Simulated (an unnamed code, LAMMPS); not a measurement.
## Structural relaxation of amorphous Al2O3 at 2.62 g/cm^3 (90 atoms)

How does amorphous Al2O3 at 2.62 g/cm^3 (90 atoms) relax, and what do bonds, charges and levels look like afterwards?

Main program and level: unnamed code; Kohn-Sham DFT, PBE, PAW (set soft_2), plane waves.

**What experiment says.** The mean number of oxygen atoms around aluminium in anodized alumina glass was determined from the peak areas of a solid-state aluminium NMR spectrum (“Structure of alumina glass”, 2022, PMC8752723): number of O about Al 4.73.

### 1. The starting structure

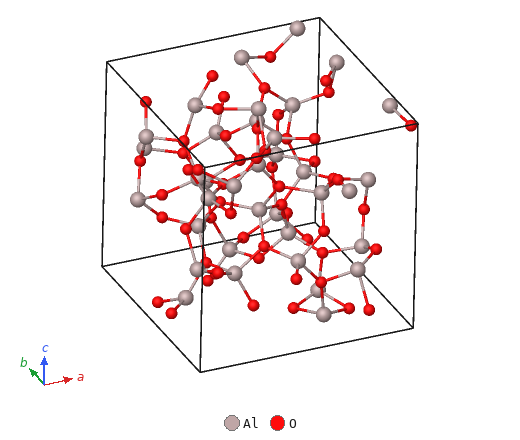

The starting structure, seen slightly off an axis (aluminium light grey, oxygen red). Some periodic images of atoms are drawn too.

The cell holds 90 atoms: 36 Al and 54 O. Its edges and angles: a = 10.513 Å, b = 10.513 Å, c = 10.513 Å, α = 90.0°, β = 90.0°, γ = 90.0°. 90 atoms (36 Al, 54 O) placed at random at 2.62 g/cm³, melted at 5000 K for 10 ps at fixed volume with the Morse and Coulomb pair potential with partial charges (Pedone, Malavasi, Menziani, Cormack and Segre, J. Phys. Chem. B 110, 11780 (2006)). Quenched from 5000 K to 300 K at 50 K/ps and fixed volume, held 5 ps, then minimised at fixed cell. The density is one point of a scan and needn't be that of the real material.

Before any run, some limits are plain. The quench rate of 50 K/ps is orders of magnitude faster than experiment, which tends to freeze in extra defects. The starting topology of bonds comes from the classical model. Only the Γ point is sampled in the main run, in a cell whose shortest periodic width is 11 Å.

### 2. The classical run that made the cell

A classical potential supplies the starting structure, since it reaches far longer times than DFT.

This step: classical MD, Morse and Coulomb pair potential with partial charges (Pedone, Malavasi, Menziani, Cormack and Segre, J. Phys. Chem. B 110, 11780 (2006)) (LAMMPS 22 Jul 2025 - Update 4).

The input, in.lmp:

```
# melt-quench of Al36O54
units metal
atom_style charge
boundary p p p
region box block 0 10.5128 0 10.5128 0 10.5128
create_box 2 box
mass 1 26.9815   # Al
mass 2 15.9990   # O
create_atoms 1 random 36 35828 NULL overlap 1.5 maxtry 2000
create_atoms 2 random 54 35835 NULL overlap 1.5 maxtry 2000
pair_style hybrid/overlay pedone 5.5 coul/long 8.0
pair_coeff * * coul/long
pair_coeff 1 2 pedone 0.361581 1.900442 2.164818 0.9   # Al-O
pair_coeff 2 2 pedone 0.042395 1.379316 3.618701 22   # O-O
set type 1 charge 1.8
set type 2 charge -1.2
kspace_style pppm 1.0e-4
neigh_modify delay 0 every 1 check yes
thermo_style custom step time temp pe press density
thermo_modify norm yes
timestep 0.002
thermo 100
min_style cg
minimize 1e-4 1e-4 200 2000
reset_timestep 0
velocity all create 5000 35829 mom yes dist gaussian
fix lim all nve/limit 0.05
fix lan all langevin 5000 5000 0.2 35830 zero yes
thermo 500
run 1000 post no
unfix lim
unfix lan
thermo 833
fix md all nvt temp 5000 5000 0.2
run 5000 post no
unfix md
thermo 4700
fix md all nvt temp 5000 300 0.2
run 47000 post no
unfix md
thermo 1250
fix md all nvt temp 300 300 0.2
run 2500 post no
unfix md
thermo 100
min_style cg
minimize 0 1e-3 2000 20000
write_dump all custom glass.dump id type xs ys zs modify sort id
```

On the command line:

```bash
$ lmp -in in.lmp -log none -nocite
```

Numbers of over 12 decimals in the logs are rounded to 6 here.

What it wrote:

```text
LAMMPS (22 Jul 2025 - Update 4)
Created orthogonal box = (0 0 0) to (10.5128 10.5128 10.5128)
Created 36 atoms
Created 54 atoms
PPPM initialization ...
  G vector (1/distance) = 0.38572048
  grid = 12 12 12
  estimated relative force accuracy = 4.3995874e-05
   Step          Time           Temp          PotEng         Press         Density
         0   0              0             -2.1009962      605878.31      2.6229873
        78   0.156          0             -13.338772     -69913.22       2.6229873
Minimization stats:
  Stopping criterion = energy tolerance
[... 36 lines left out ...]
     55000   110            281.85109     -13.430829     -88502.403      2.6229873
     55500   111            290.33583     -13.427483     -91802.666      2.6229873
   Step          Time           Temp          PotEng         Press         Density
     55500   111            290.33583     -13.427483     -91802.666      2.6229873
     55516   111.032        290.33583     -13.468468     -90076.768      2.6229873
Minimization stats:
  Stopping criterion = linesearch alpha is zero
  Energy initial, next-to-last, final =
     -13.4274829839248   -13.468468142665   -13.468468142665
  Force two-norm initial, final = 11.512935 0.22174003
  Iterations, force evaluations = 16 63
```

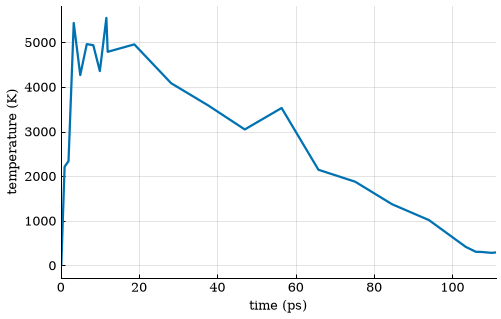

Temperature, plotted against time.

### 3. Single point at the start

A single point comes first, to see the forces before anything moves.

The input, input.yaml:

```yaml
crystal:
  lattice:
    - [10.5128, 0.0, 0.0]
    - [0.0, 10.5128, 0.0]
    - [0.0, 0.0, 10.5128]
  atoms:
    - { symbol: Al, position: [0.22008, 0.5277, 0.62644] }
    - { symbol: Al, position: [0.42412, 0.8806, 0.38762] }
    - { symbol: Al, position: [0.6615, 0.54935, 0.2546] }
    - { symbol: Al, position: [0.47044, 0.44107, 0.46502] }
    - { symbol: Al, position: [0.73167, 0.55741, 0.5334] }
    - { symbol: Al, position: [0.1624, 0.94823, 0.56946] }
    - { symbol: Al, position: [0.46603, 0.71596, 0.12968] }
    - { symbol: Al, position: [0.53375, 0.17543, 0.33766] }
    - { symbol: Al, position: [0.147, 0.46981, 0.0901] }
    - { symbol: Al, position: [0.07065, 0.7377, 0.75372] }
    - { symbol: Al, position: [0.26972, 0.61947, 0.33632] }
    - { symbol: Al, position: [0.96575, 0.41026, 0.52023] }
    - { symbol: Al, position: [0.14445, 0.01034, 0.87373] }
    - { symbol: Al, position: [0.0593, 0.1746, 0.3992] }
    - { symbol: Al, position: [0.74139, 0.40952, 0.03052] }
    - { symbol: Al, position: [0.77554, 0.09126, 0.28758] }
    - { symbol: Al, position: [0.72943, 0.83164, 0.47576] }
    - { symbol: Al, position: [0.30413, 0.31969, 0.25257] }
    - { symbol: Al, position: [0.39473, 0.14687, 0.9834] }
    - { symbol: Al, position: [0.66042, 0.17731, 0.04875] }
    - { symbol: Al, position: [0.59166, 0.90612, 0.94127] }
    - { symbol: Al, position: [0.01382, 0.68742, 0.48543] }
    - { symbol: Al, position: [0.68456, 0.27815, 0.58545] }
    - { symbol: Al, position: [0.45601, 0.85337, 0.63195] }
    - { symbol: Al, position: [0.87705, 0.96029, 0.99378] }
    - { symbol: Al, position: [0.69124, 0.0139, 0.72913] }
    - { symbol: Al, position: [0.97878, 0.23793, 0.96795] }
    - { symbol: Al, position: [0.24611, 0.62841, 0.9261] }
    - { symbol: Al, position: [0.54068, 0.63244, 0.78448] }
    - { symbol: Al, position: [0.43472, 0.39587, 0.98805] }
    - { symbol: Al, position: [0.42153, 0.35933, 0.73794] }
    - { symbol: Al, position: [0.92198, 0.65771, 0.97413] }
    - { symbol: Al, position: [0.7618, 0.74989, 0.75338] }
    - { symbol: Al, position: [0.91582, 0.35216, 0.23599] }
    - { symbol: Al, position: [0.13523, 0.24251, 0.69486] }
    - { symbol: Al, position: [0.74348, 0.84037, 0.18062] }
    - { symbol: O, position: [0.81464, 0.25093, 0.00717] }
    - { symbol: O, position: [0.12938, 0.68572, 0.37487] }
    - { symbol: O, position: [0.26947, 0.05601, 0.95848] }
    - { symbol: O, position: [0.16055, 0.06957, 0.70598] }
    - { symbol: O, position: [0.81547, 0.53507, 0.97116] }
    - { symbol: O, position: [0.38662, 0.74344, 0.28836] }
    - { symbol: O, position: [0.04531, 0.26963, 0.55143] }
    - { symbol: O, position: [0.4777, 0.49155, 0.83227] }
    - { symbol: O, position: [0.27834, 0.46875, 0.98419] }
    - { symbol: O, position: [0.11892, 0.85198, 0.85485] }
    - { symbol: O, position: [0.26383, 0.3699, 0.67229] }
    - { symbol: O, position: [0.5863, 0.83708, 0.09951] }
    - { symbol: O, position: [0.07438, 0.80163, 0.60179] }
    - { symbol: O, position: [0.32386, 0.89985, 0.53596] }
    - { symbol: O, position: [0.61265, 0.52059, 0.41808] }
    - { symbol: O, position: [0.36268, 0.71016, 0.00237] }
    - { symbol: O, position: [0.17891, 0.24483, 0.31699] }
    - { symbol: O, position: [0.55764, 0.82878, 0.48857] }
    - { symbol: O, position: [0.79384, 0.0079, 0.12942] }
    - { symbol: O, position: [0.59492, 0.34043, 0.01024] }
    - { symbol: O, position: [0.08113, 0.60714, 0.01181] }
    - { symbol: O, position: [0.70875, 0.16861, 0.70049] }
    - { symbol: O, position: [0.4585, 0.03102, 0.34044] }
    - { symbol: O, position: [0.52603, 0.36399, 0.60661] }
    - { symbol: O, position: [0.7235, 0.69974, 0.26011] }
    - { symbol: O, position: [0.64317, 0.17412, 0.21157] }
    - { symbol: O, position: [0.19114, 0.61849, 0.76852] }
    - { symbol: O, position: [0.90866, 0.19406, 0.30501] }
    - { symbol: O, position: [0.86943, 0.79786, 0.0492] }
    - { symbol: O, position: [0.08663, 0.02705, 0.45327] }
    - { symbol: O, position: [0.91285, 0.70999, 0.80396] }
    - { symbol: O, position: [0.8003, 0.40714, 0.563] }
    - { symbol: O, position: [0.0262, 0.35317, 0.10035] }
    - { symbol: O, position: [0.32963, 0.53665, 0.4835] }
    - { symbol: O, position: [0.53413, 0.95325, 0.73813] }
    - { symbol: O, position: [0.96266, 0.43825, 0.3619] }
    - { symbol: O, position: [0.62901, 0.75228, 0.86384] }
    - { symbol: O, position: [0.54779, 0.07016, 0.98657] }
    - { symbol: O, position: [0.43905, 0.31886, 0.35632] }
    - { symbol: O, position: [0.84157, 0.68443, 0.49528] }
    - { symbol: O, position: [0.75646, 0.87888, 0.64107] }
    - { symbol: O, position: [0.76053, 0.93663, 0.35396] }
    - { symbol: O, position: [0.75356, 0.96359, 0.88007] }
    - { symbol: O, position: [0.0572, 0.53978, 0.57596] }
    - { symbol: O, position: [0.67694, 0.62082, 0.674] }
    - { symbol: O, position: [0.65924, 0.19121, 0.44898] }
    - { symbol: O, position: [0.43098, 0.70944, 0.69605] }
    - { symbol: O, position: [0.0561, 0.28061, 0.8323] }
    - { symbol: O, position: [0.99831, 0.06489, 0.95592] }
    - { symbol: O, position: [0.40616, 0.25909, 0.86116] }
    - { symbol: O, position: [0.76734, 0.42864, 0.19726] }
    - { symbol: O, position: [0.24688, 0.48636, 0.23062] }
    - { symbol: O, position: [0.37099, 0.26702, 0.10877] }
    - { symbol: O, position: [0.53144, 0.56352, 0.15237] }
kpoints:
  mp_grid: { grid: [1, 1, 1] }
hamiltonian:
  xc: pbe
scf:
  occupations: { method: fermi_dirac, width: 0.025 }
output:
  forces: true
```

On the command line:

```bash
$ dft run input.yaml --threads 4 --pin off --max-ram 8192MiB --backend cpu --events-out ev --progress --plain --runs-dir out
```

What it wrote:

```text
Engine: dft, x86_64-unknown-linux-gnu
Pseudopotentials: kind: paw
Pseudopotential: Al, paw, valence charge 3, recommended cutoff 420 eV (normal), Al.paw
Pseudopotential: O, paw, valence charge 6, recommended cutoff 420 eV (normal), O.paw
[... 5 lines on functional and potentials left out ...]
Crystal: 90 atoms, lattice volume = 1161.864 Å³
Basis set: ecut = 420 eV, 22743 PW (Γ), exchange–correlation on 144×144×144 points (8 copies of the dense FFT grid, shifted against one another)
Bands: 306, of which v1, the nominal top of the filled ones, is band 216 counted from 1 (215 counted from 0)
Symmetry: 1 space group operations
Space group: P1 (ITA 1), of the structure as read, at distance tolerance 1.1e-4 Å
k-points: 1
[... 5 lines on functional and potentials left out ...]
Initial density: superposition of atomic densities (neutral atoms: chi_scale 0, normalization atom), corrected by the library's trained network
Initial wavefunctions: pseudopotential atomic-orbital guess
Functional: x = pbe(κ = 0.804, μ = 0.219515), c = pbe(β = 0.066725)
SCF iter   1: F=—  HF=-50110.543030 eV  |F-HF|=—  |Δ(HF+E_count)|=         —  Δρ=2.20e-3  dr2=8.51e-2  ethr=1.77e-3  ⟨swp⟩=6.0  Hψ=1372  notcnv=0  defer=39
preconditioner: auto → Resta (q_TF=auto, 2.314 Å⁻¹)  ε∞=3.2  [insulator: Δε(μ)=3.331 eV  Ē_g=15.147 eV  σ=0.025 eV  W_gap=1.00  n_scr=250 (ndim 8)  ℏωp=22.6 eV  f_vac=0.109  D(μ)=0.00/eV (n_scr^D=0)  ε∞_Penn≈3.2]
SCF iter   2: F=—  HF=-50110.535282 eV  |F-HF|=—  |Δ(HF+E_count)|=   7.75e-3  Δρ=1.25e-3  dr2=2.14e-2  ethr=1.97e-5  ⟨swp⟩=2.0  Hψ=575  notcnv=0  defer=83
SCF iter   3: F=—  HF=-50110.538078 eV  |F-HF|=—  |Δ(HF+E_count)|=   2.80e-3  Δρ=5.69e-4  dr2=6.22e-3  ethr=4.95e-6  ⟨swp⟩=2.0  Hψ=402  notcnv=0  defer=27
automatic band count: iteration 3 solves 250 bands in place of 306: the levels show a gap, and the empty bands left out lie too high to hold charge; the band table lists the bands solved (type scf.n_extra_bands for more)
SCF iter   4: F=—  HF=-50110.538402 eV  |F-HF|=—  |Δ(HF+E_count)|=   3.24e-4  Δρ=1.67e-4  dr2=3.97e-4  ethr=1.44e-6  ⟨swp⟩=2.0  Hψ=402  notcnv=0  defer=27
SCF iter   5: F=—  HF=-50110.538353 eV  |F-HF|=—  |Δ(HF+E_count)|=   5.00e-5  Δρ=1.17e-4  dr2=1.38e-4  ethr=9.20e-8  ⟨swp⟩=2.0  Hψ=409  notcnv=0  defer=27
SCF iter   6: F=—  HF=-50110.538317 eV  |F-HF|=—  |Δ(HF+E_count)|=   3.54e-5  Δρ=3.02e-5  dr2=1.39e-5  ethr=3.20e-8  ⟨swp⟩=2.0  Hψ=409  notcnv=0  defer=27
SCF iter   7: F=—  HF=-50110.539454 eV  |F-HF|=—  |Δ(HF+E_count)|=   1.14e-3  Δρ=1.25e-5  dr2=2.02e-6  ethr=3.22e-9  ⟨swp⟩=2.0  Hψ=439  notcnv=0  defer=27
SCF iter   8: F=—  HF=-50110.539454 eV  |F-HF|=—  |Δ(HF+E_count)|=   1.62e-8  Δρ=8.87e-6  dr2=7.50e-7  ethr=4.68e-10  ⟨swp⟩=2.0  Hψ=432  notcnv=0  defer=27
SCF iter   9: F=-50110.539454 eV  HF=-50110.539454 eV  |F-HF|=2.33e-8  |Δ(HF+E_count)|=   1.94e-7  Δρ=2.32e-6  dr2=5.29e-8  ethr=2.31e-11  ⟨swp⟩=3.0  Hψ=976  notcnv=0
SCF 1 converged in 9 iterations: F = -50110.539454 eV  dr2 = 5.29e-8
  greatest PAW one-centre occupation: 0.864 electrons in one spin orbital (limit 2), on the O atom at site 82 (counted from 0), in its partial waves of l = 0
SCF converged after 9 iterations
Free energy (F): -50110.539454 eV
Harris-Foulkes:  -50110.539454 eV  (|F-HF|=2.33e-8)
Internal energy: -50110.539454 eV  (E = F + TS)
E sigma→0 (E₀):  -50110.539454 eV
Fermi energy:    5.155416 eV
--- Per-component energies (eV) ---
  E_band       = -1412.441016
  E_kinetic    = 10515.170666
  E_local      = -27897.592131  (includes V_loc(G=0)·N_el)
  E_nonlocal   = 2945.499448
  E_hartree    = 10661.261244
  E_xc         = -5466.183929
  E_vxc        = -6191.762358  (∫ρ·V_xc dr)
  E_paw        = -25403.344553  (= ΣΔE_a)
  E_vpaw       = -2106.411453  (= ΣTr[D̂ρ^β])
  E_aug_tail   = 0.136300  (compensation charges beyond the density's cutoff)
  E_ewald      = -15465.486500
  E_smearing   = -0.000000  (= −TS)
  E_closure    = 0.000000  (closes the sum)
  Σ components = -50110.539454   (vs F -50110.539454, Δ=0.00e0)
--- Forces (eV/Å), atoms counted from 1 ---
  atom   1  Al     0.27912131     0.00552507    -0.49676318
  atom   2  Al     0.18550388     0.19988882     0.41566147
  atom   3  Al    -0.02283240     0.30003476    -0.42090457
  atom   4  Al    -0.03514116    -0.04316148     0.24176566
  atom   5  Al     0.09636424    -0.00881348    -0.06828152
  atom   6  Al     0.23641663     0.52786577     0.61196044
  atom   7  Al     0.13332059    -0.20922482     0.26344267
  atom   8  Al    -0.01672761    -0.24698701     0.87133300
  atom   9  Al     0.00614335     0.34335610     0.04324104
  atom  10  Al    -0.04953565     0.44206313    -0.04894217
  atom  11  Al     0.25407792    -0.01164106     0.12506711
  atom  12  Al    -0.16583163    -0.27946123    -0.34350265
  atom  13  Al    -0.29842863     0.35131987    -0.78413702
  atom  14  Al     0.10230639     0.40833362     0.12436560
[...]
atom  89  O      0.56796909     0.10738075    -0.82149334
  atom  90  O     -0.38898750    -0.81166784    -0.38745545
  max |Σ_I F_I| component: 1.85e-4 eV/Å
```

Run time: 9.1 s. Hardware: 4 threads of AMD EPYC 7B13 (Zen 3), shared host; peak memory 1.3 GiB; 28 s of CPU time.

Read from the output:

```yaml
free_energy: -50110.5395 eV
free_energy_per_atom: -556.7838 eV/atom
scf_cycles: 9
r_m_s_force_component: 0.4253 eV/Å
longest_force: 1.664 eV/Å
fermi_energy: 5.155 eV
```

The r.m.s. force component of 0.43 eV/Å sets the starting point.

Neighbours are counted within 2.19 Å (O-Al).

Length of the force by element and coordination:

```tsv
element	coordination	atoms	mean length of the force (eV/Å)	spread	least	most
Al	all	36	0.549	0.258	0.118	1.10
Al	4	34	0.570	0.249	0.118	1.10
Al	5	2	0.179	0.0035	0.175	0.182
O	all	54	0.738	0.339	0.119	1.66
O	2	16	0.989	0.309	0.343	1.57
O	3	38	0.632	0.292	0.119	1.66
```

(Part 1 of 4 ends here.)

[Logs are printed without paths, hosts, clocks, repeated set-up lines and the standing remarks that a program may print on its own settings, such as how far it seeks lower states.]

[Hosts, paths, dates, database ids (printed as entryN), source tags and the programs' standing remarks are cut or masked in the printed files.]
